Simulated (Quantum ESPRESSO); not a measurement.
# Vibrational spectrum of crystalline Mo

Mo in the cubic space group Im3̄m; a = 3.113 Å. The phonons were computed with LDA in Quantum ESPRESSO from force constants that density-functional perturbation theory gave on 4 × 4 × 4 wavevectors (a plane-wave cutoff of 1088 eV and 12 × 12 × 12 k-points).

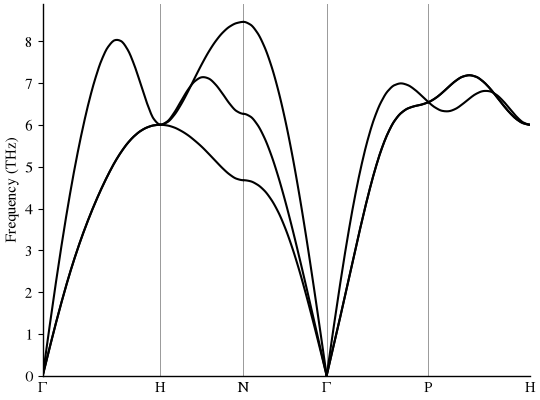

## Questions

1. How many atoms does the primitive cell hold, judging by the number of branches?
2. What is the highest frequency on the path, in THz and in cm⁻¹?
3. Which of the acoustic branches coincide along a line from Γ?
4. What do the slopes of the acoustic branches at Γ tell?

## Answers

1. One: there are 3 branches, three for each atom.
2. 8.47 THz, which is 282 cm⁻¹.
3. Along Γ–H, for example, the two lowest branches coincide: they are the transverse acoustic pair, which reaches 6.00 THz at H.
4. The slopes of the acoustic branches next to Γ give speeds of sound towards H of 3.5 km/s for the two transverse waves and 6.3 km/s for the longitudinal one.

Wall times in the study that this comes from, which may hold more runs than are used here (LDA, Mo, 1 atom, cutoff 1088.5 eV), all on 8 MPI ranks of Arm Neoverse N1, shared host:

| program | run | k-mesh | q-mesh | wall time |
| --- | --- | --- | --- | --- |
| Quantum ESPRESSO's pw.x | SCF | 12×12×12 | – | 4.3 s |
| Quantum ESPRESSO's ph.x | phonons by linear response | 12×12×12 | 4×4×4 | 17 min |
| Quantum ESPRESSO's epw.x | Wannier functions and couplings on the coarse meshes | 8×8×8 | 4×4×4 | 9.2 min |

Each time is that of one step. Some steps read the files of earlier runs, which need not all be listed here.

[This study's Quantum ESPRESSO runs used version 7.5.]
